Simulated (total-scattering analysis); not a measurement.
# Simulated diffraction from Mg²⁺ triflate in dimethyl carbonate and dimethoxyethane

The sample is Mg²⁺ triflate in dimethyl carbonate and dimethoxyethane at 340 K, 690 atoms in a periodic box. The method: classical molecular dynamics, divalent ions of Li, Roberts, Chakravorty and Merz (J. Chem. Theory Comput. 9, 2733 (2013)); MMFF94 bonds, angles, torsions, charges and radii (Halgren, J. Comput. Chem. 17, 490 (1996)) in harmonic and 12-6 forms; charges of ions scaled by 0.8. The density is 1.17 g/cm³ at fixed volume. All curves are averages over 8.4 ps.

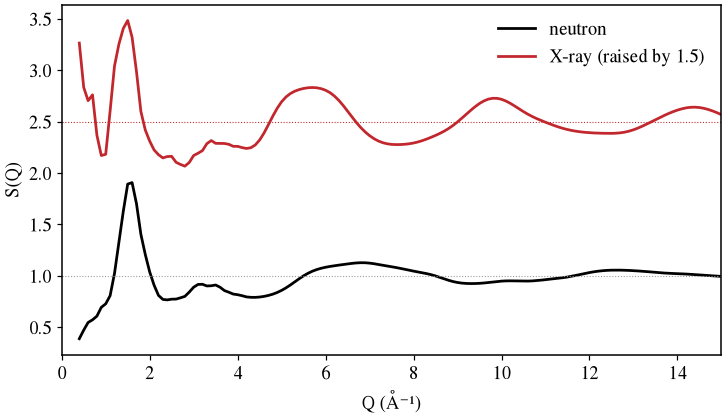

The X-ray curve is highest at Q = 1.49 Å⁻¹ (S ≈ 2.0), the neutron curve at 1.55 Å⁻¹ (S ≈ 1.9). The two differ because they weigh the pairs of atoms differently: C–O counts for 24 % with X-rays (at Q = 0, by the numbers of electrons) and 9 % with neutrons, H–H for 1 % and 26 %. For neutrons all hydrogen is taken as deuterium. A peak at 1.49 Å⁻¹, the first clear one of the X-ray curve, means a repeat length of 2π/1.49 = 4.22 Å. Towards small Q the X-ray curve rises again, to 1.8 at 0.4 Å⁻¹. Seen by X-rays, the sample isn't even over distances of 16 Å and more, which a box of this size shows only roughly.

Measured cost: 96 s on 1 thread of Arm Neoverse V2, shared host (LAMMPS, dynamics of 48300 steps in all, Mg2H112C53S4O47F12, 690 atoms).

[The MMFF94 radii named for the starting cell were scaled by 0.96; in molecules described by MMFF94, hydrogen bound to N, O or S took a small fixed 12-6 site in their place.]
